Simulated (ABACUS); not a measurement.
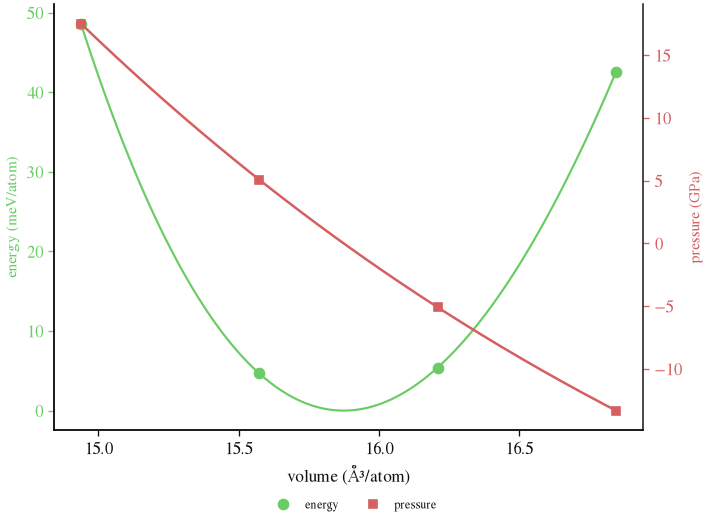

Computed with ABACUS 3.10.1: DFT in plane waves or numerical atomic orbitals with pseudopotentials, spinors without magnetism; energies at scaled volumes of the given cell, shape and fractions fixed, counted from the fit's minimum, third-order Birch-Murnaghan fit. Level: PBE, spin-orbit coupling, no spin polarisation.

- k mesh: 8×8×8
- occupations: Fermi–Dirac
- smearing width: 0.05 eV
- potentials: PseudoDojo NC FR 0.4 PBE standard
- wave cutoff: 1361 eV
- density cutoff: 5442 eV
- program settings: basis DZP

Structure:
```xyz
1
Lattice="-1.5838 1.5838 1.5838 1.5838 -1.5838 1.5838 1.5838 1.5838 -1.5838" Properties=species:S:1:pos:R:3 pbc="T T T"
Mo    0.0000    0.0000    0.0000
```

Energy and pressure against volume for Mo, space group Im-3m (No. 229).

A third-order Birch–Murnaghan fit gives V0 = 15.87 Å³/atom, B0 = 254 GPa and B′ = 4.1. The energy is 48.62 meV/atom at volume 14.94 Å³/atom and 42.53 meV/atom at 16.85 Å³/atom; the lowest computed point is at volume 15.57 Å³/atom (4.67 meV/atom), and no other minimum shows among the points. The pressure falls from 17.51 GPa at volume 14.94 Å³/atom to −13.32 GPa at 16.85 Å³/atom, and changes sign near 15.89 Å³/atom.

Limits of the calculation: coarse k mesh; home made orbitals.

Cost: 5 timed runs behind this (PBE equation of state with spin-orbit coupling) needed 24 s to 1.7 min of wall time each (median 27 s), on 4 MPI ranks of AMD EPYC 7R13 (Zen 3). Launch command: `OMP_NUM_THREADS=1 mpirun -np 4 abacus > log`. The hosts were shared with other jobs.
